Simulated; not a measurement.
# CrClO: single-point calculation

- system: CrClO (Pmmn, 6 atoms in the cell)
- method: DFT r2SCAN+D3(BJ), scalar-relativistic, plane waves, PAW, no spin polarisation

The structure derives from a Materials Project entry. Figures and captions count atoms from 1; the log counts them from 0 in places.

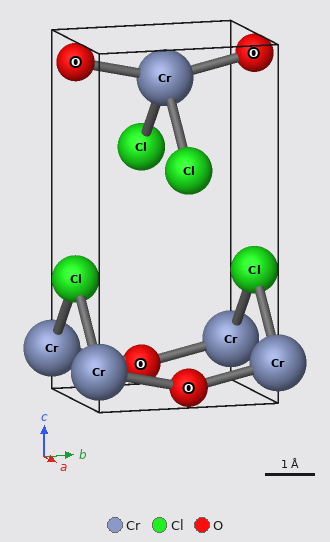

The structure (ball-and-stick view of the cell of the calculation, seen slightly off an axis).

The input:
```yaml
crystal:
  lattice:
    - [3.1674548684, 0.0, 0.0]
    - [0.0, 3.8360704962, 0.0]
    - [0.0, 0.0, 7.4264302022]
  atoms:
    - { symbol: Cr, position: [0.0, 0.0, 0.1126719572] }
    - { symbol: Cr, position: [0.5, 0.5, 0.8873280428] }
    - { symbol: Cl, position: [0.0, 0.5, 0.6610285727] }
    - { symbol: Cl, position: [0.5, 0.0, 0.3389714273] }
    - { symbol: O, position: [0.5, 0.0, 0.9435872969] }
    - { symbol: O, position: [0.0, 0.5, 0.0564127031] }
basis:
  ecutwfc: 500
  ecutrho_ratio: 4
kpoints:
  mp_grid: { grid: [10, 8, 4] }
hamiltonian:
  xc: r2scan
  dispersion: d3bj
scf:
  occupations: { method: gaussian, width: 0.05 }
output:
  forces: true
  stress: true
  eigenvalues: true
```

Launched with:
```bash
dft run input.yaml --threads 4 --pin off --max-ram 10240MiB --backend cpu --events-out ev --progress --plain --runs-dir out
```

Output:
```
Warning: the engine holds no damping parameters fitted to this dispersion correction and functional, so the run takes those fitted to r2scan beside the three-body term, which d3bj leaves out (hamiltonian.dispersion, under Limitations)
Engine: dft, x86_64-unknown-linux-gnu
Pseudopotentials: kind: paw
Pseudopotential: Cr, paw, valence charge 14, recommended cutoff 500 eV (meta_gga), Cr.paw
Pseudopotential: Cl, paw, valence charge 7, recommended cutoff 500 eV (meta_gga), Cl.paw
Pseudopotential: O, paw, valence charge 6, recommended cutoff 500 eV (meta_gga), O.paw
Functional definition: r2SCAN
  parameter k0 = 0.174
  parameter k1 = 0.065
  parameter a1 = 4.9479
  exchange = r2scan_x(k0 = k0, k1 = k1, a1 = a1)
  correlation = r2scan_c
Crystal: 6 atoms, lattice volume = 90.235 Å³
Basis set: ecut = 500 eV, 2277 PW (Γ), exchange–correlation on 96×120×240 points (64 copies of the dense FFT grid, shifted against one another)
Bands: 33, of which v1, the nominal top of the filled ones, is band 27 counted from 1 (26 counted from 0)
Symmetry: 8 space group operations
Space group: Pmmn (ITA 59), of the structure as read, at distance tolerance 4.5e-5 Å
k-points: 90 of 320
Non-local potential: Cr, projectors of the file, l = 0: 3, l = 1: 2, l = 2: 3, l = 3: 1
Non-local potential: Cl, projectors of the file, l = 0: 2, l = 1: 2, l = 2: 2
Non-local potential: O, projectors of the file, l = 0: 2, l = 1: 2, l = 2: 1
PAW form: soft (Blöchl's): semilocal exchange-correlation on the pseudo side does not see the compensation charge
PAW frozen core: Cr, regenerated for the run's functional (the file was generated under x = pbe(κ = 0.804, μ = 0.2195149727645171), c = pbe(β = 0.06672455060314922))
PAW frozen core: Cl, regenerated for the run's functional (the file was generated under x = pbe(κ = 0.804, μ = 0.2195149727645171), c = pbe(β = 0.06672455060314922))
PAW frozen core: O, regenerated for the run's functional (the file was generated under x = pbe(κ = 0.804, μ = 0.2195149727645171), c = pbe(β = 0.06672455060314922))
PAW one-centre angular grid: Cr, 590 points (default); XC on 160 Gauss nodes
PAW one-centre angular grid: Cl, 302 points (default); XC on 160 Gauss nodes
PAW one-centre angular grid: O, 302 points (default); XC on 160 Gauss nodes
Initial density: superposition of atomic densities (neutral atoms: chi_scale 0, normalization atom), corrected by the library's trained network
Initial wavefunctions: pseudopotential atomic-orbital guess
Functional: x = r2scan, c = r2scan; τ floored in thin density (d = 2e-4 eV/Å³)
SCF iter   1: F=—  HF=-10072.241067 eV  |F-HF|=—  |Δ(HF+E_count)|=         —  Δρ=2.35e-2  dr2=4.83e-1  dr2_τ=2.62e-1  ethr=1.77e-3  ⟨swp⟩=6.3  Hψ=12328  notcnv=0
preconditioner: auto → LDOS  [metal: Δε(μ)=0.008 eV  Ē_g=8.720 eV  σ=0.050 eV  W_gap=0.09  n_scr=20 (ndim 8)  ℏωp=24.1 eV  f_vac=0.093  D(μ)=11.67/eV (n_scr^D=170)  β→1.0]
SCF iter   2: F=—  HF=-10072.270801 eV  |F-HF|=—  |Δ(HF+E_count)|=   2.97e-2  Δρ=1.17e-2  dr2=5.44e-2  dr2_τ=9.37e-3  ethr=8.94e-4  ⟨swp⟩=2.8  Hψ=5835  notcnv=0  defer=41
SCF iter   3: F=—  HF=-10072.275597 eV  |F-HF|=—  |Δ(HF+E_count)|=   4.80e-3  Δρ=1.27e-2  dr2=7.00e-2  dr2_τ=5.03e-3  ethr=1.01e-4  ⟨swp⟩=2.0  Hψ=5637  notcnv=0  defer=41
SCF iter   4: F=—  HF=-10072.258499 eV  |F-HF|=—  |Δ(HF+E_count)|=   1.71e-2  Δρ=2.38e-3  dr2=3.22e-3  dr2_τ=2.20e-4  ethr=1.01e-4  ⟨swp⟩=2.2  Hψ=4585  notcnv=0  defer=41
SCF iter   5: F=—  HF=-10072.258815 eV  |F-HF|=—  |Δ(HF+E_count)|=   3.16e-4  Δρ=8.03e-4  dr2=4.95e-4  dr2_τ=3.66e-5  ethr=5.96e-6  ⟨swp⟩=1.5  Hψ=3823  notcnv=0  defer=41
SCF iter   6: F=—  HF=-10072.258836 eV  |F-HF|=—  |Δ(HF+E_count)|=   2.07e-5  Δρ=5.28e-4  dr2=1.46e-4  dr2_τ=1.02e-5  ethr=9.16e-7  ⟨swp⟩=2.0  Hψ=3922  notcnv=0  defer=41
SCF iter   7: F=—  HF=-10072.258826 eV  |F-HF|=—  |Δ(HF+E_count)|=   9.52e-6  Δρ=1.41e-4  dr2=2.06e-5  dr2_τ=6.99e-7  ethr=2.71e-7  ⟨swp⟩=1.9  Hψ=3716  notcnv=0  defer=41
SCF iter   8: F=—  HF=-10072.258820 eV  |F-HF|=—  |Δ(HF+E_count)|=   6.05e-6  Δρ=3.99e-5  dr2=1.39e-6  dr2_τ=7.45e-8  ethr=3.82e-8  ⟨swp⟩=2.3  Hψ=4215  notcnv=0  defer=41
SCF iter   9: F=-10072.258820 eV  HF=-10072.258820 eV  |F-HF|=4.09e-9  |Δ(HF+E_count)|=   9.11e-8  Δρ=9.16e-6  dr2=4.20e-8  dr2_τ=4.47e-9  ethr=1.85e-10  ⟨swp⟩=5.4  Hψ=12774  notcnv=0
SCF 1 converged in 9 iterations: F = -10072.258820 eV  dr2 = 4.20e-8
  greatest PAW one-centre occupation: 1.000 electrons in one spin orbital (limit 2), on the Cr atom at site 1 (counted from 0), in its partial waves of l = 0
```

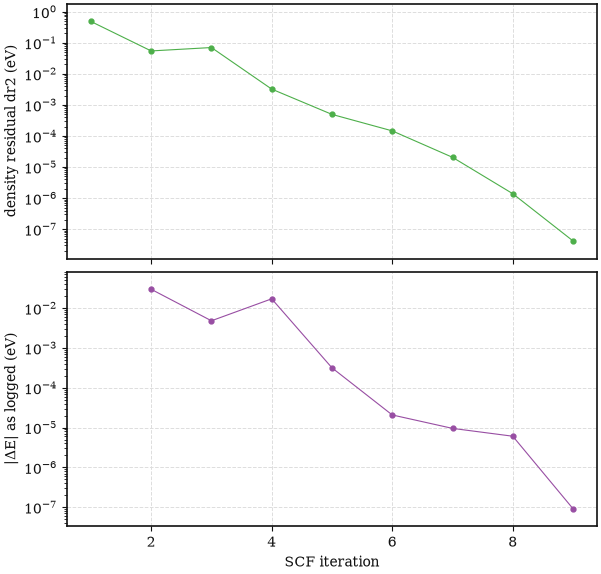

Convergence of the self-consistent field: density residual dr2 and size of the energy change against the SCF iteration. The residual falls almost steadily, with no more than small rises.

```
SCF converged after 9 iterations
Free energy (F): -10072.258820 eV
Harris-Foulkes:  -10072.258820 eV  (|F-HF|=4.09e-9)
Internal energy: -10072.241427 eV  (E = F + TS)
E sigma→0 (E₀):  -10072.250124 eV
Entropy (-TS):   -0.017393 eV (-2.899 meV/atom)
Fermi energy:    8.155030 eV
--- Per-component energies (eV) ---
  E_band       = -681.587906
  E_kinetic    = 1354.391744
  E_local      = -7286.490356  (includes V_loc(G=0)·N_el)
  E_nonlocal   = 310.585046
  E_hartree    = 3157.414518
  E_xc         = -626.437055
  E_vxc        = -874.018996  (∫ρ·V_xc dr)
  E_paw        = -4055.231208  (= ΣΔE_a)
  E_vpaw       = -552.459585  (= ΣTr[D̂ρ^β])
  E_aug_tail   = 0.002426  (compensation charges beyond the density's cutoff)
  E_vtau       = 51.569148  (kinetic-family band-sum trace: ∫τ·v_τ [+ j·A + Jᵃ·Aᵃ] dr)
  E_ewald      = -2924.996999
  E_disp       = -0.598192  (pairwise vdW)
  E_core_change = -0.881350  (= ΣΔE_core)
  E_smearing   = -0.017393  (= −TS)
  E_closure    = -0.000000  (closes the sum)
  Σ components = -10072.258820   (vs F -10072.258820, Δ=0.00e0)
--- Forces (eV/Å), atoms counted from 1 ---
  atom   1  Cr     0.00000000     0.00000000    -0.23149265
  atom   2  Cr     0.00000000     0.00000000     0.23149265
  atom   3  Cl     0.00000000     0.00000000     0.60295263
  atom   4  Cl     0.00000000     0.00000000    -0.60295263
  atom   5  O      0.00000000     0.00000000    -0.78777563
  atom   6  O      0.00000000     0.00000000     0.78777563
  max |Σ_I F_I| component: 0.00e0 eV/Å
--- Stress (GPa, compression-positive) ---
       -5.341303       0.000000       0.000000
        0.000000      -9.001621       0.000000
        0.000000       0.000000      -3.348392
  P = ⅓ Tr σ = -5.8971 GPa (-58.971 kbar)
--- Band table (eV; the first three rows and the last of 90) ---
  k-point 0: bands = ["-67.0851", "-67.0668", "-37.3280", "-37.2514", "-37.2246", "-37.1668", "-37.1606", "-37.1206", "-13.4294", "-12.1994", "-8.9759", "-8.6407", "0.8567", "1.3414", "1.7589", "1.8893", "3.3071", "3.3080", "4.0763", "4.3519", "4.5716", "4.6362", "4.9322", "5.3876", "7.0979", "7.5667", "7.6814", "8.0166", "8.6166", "8.8895", "9.7700", "10.1793", "10.3848"]
  k-point 1: bands = ["-67.0851", "-67.0668", "-37.3280", "-37.2514", "-37.2246", "-37.1668", "-37.1606", "-37.1206", "-13.4285", "-12.1994", "-9.0224", "-8.5910", "0.8570", "1.1278", "1.8907", "1.9855", "3.2825", "3.4865", "4.0333", "4.3971", "4.6422", "4.6622", "4.6733", "5.3000", "7.0980", "7.5649", "7.7049", "8.0164", "8.5346", "8.9653", "9.7544", "10.2197", "10.3697"]
  k-point 2: bands = ["-67.0851", "-67.0668", "-37.3280", "-37.2514", "-37.2246", "-37.1668", "-37.1606", "-37.1206", "-13.4276", "-12.1994", "-9.0601", "-8.5502", "0.8573", "0.9974", "1.8922", "2.1170", "3.2594", "3.8932", "3.9995", "4.1788", "4.4318", "4.6495", "4.8137", "5.1723", "7.0981", "7.5647", "7.7254", "8.0163", "8.4741", "9.0194", "9.7456", "10.2521", "10.3589"]
  k-point 89: bands = ["-67.0713", "-67.0713", "-37.3254", "-37.3254", "-37.1884", "-37.1884", "-37.1793", "-37.1793", "-12.3459", "-12.3459", "-8.1821", "-8.1821", "0.1412", "0.1412", "2.0641", "2.0641", "2.5641", "2.5641", "2.7895", "2.7895", "3.4654", "3.4654", "4.5276", "4.5276", "8.0159", "8.0159", "8.1929", "8.1929", "8.4610", "8.4610", "10.4134", "10.4134", "11.1501"]
```

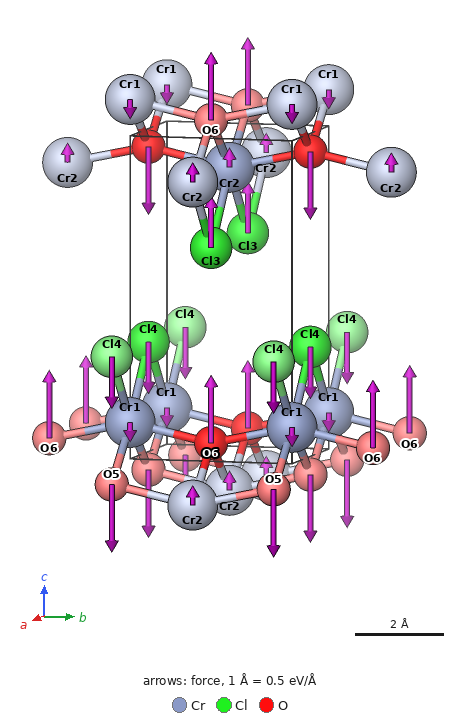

Forces on the atoms as pink arrows (ball-and-stick view of the cell of the calculation, seen slightly off an axis; neighbours outside the cell are drawn fainter; atoms are numbered from 1 in the order of the input). The largest act on O5, O6 (0.79 eV/Å); Cl3, Cl4 (0.60 eV/Å). The geometry is not a stationary point of this energy.

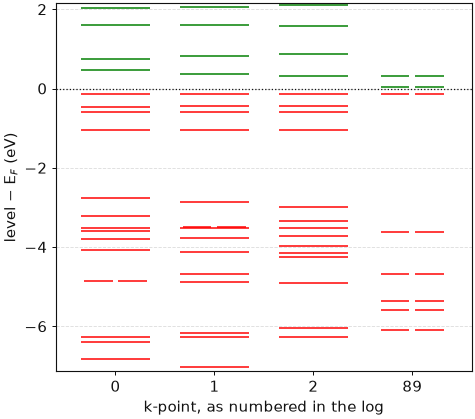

Kohn–Sham levels near the Fermi level (dotted) at the few k-points that the log prints; levels within 0.02 eV of each other stand side by side. The system is metallic on the full mesh.

Results in brief:

```tsv
quantity	value
outcome	converged
space group (tolerance 0.01 Å)	Pmmn (59)
electrons treated	54
free energy	−10072.2588 eV
Fermi energy	8.155 eV
gap on the k-point mesh	none (metallic)
pressure	−5.90 GPa
largest force (length of the vector)	0.788 eV/Å
hardware	4 threads of AMD EPYC (Zen 5), 64 GiB of memory available, shared host
wall time	2.9 s (CPU time 11 s)
peak memory	0.81 GiB
```

Notes on the run: the dispersion correction has no parameters fitted for this combination and takes those fitted for r2SCAN with other terms. The run has no spin polarisation, so a magnetic state may lie lower.
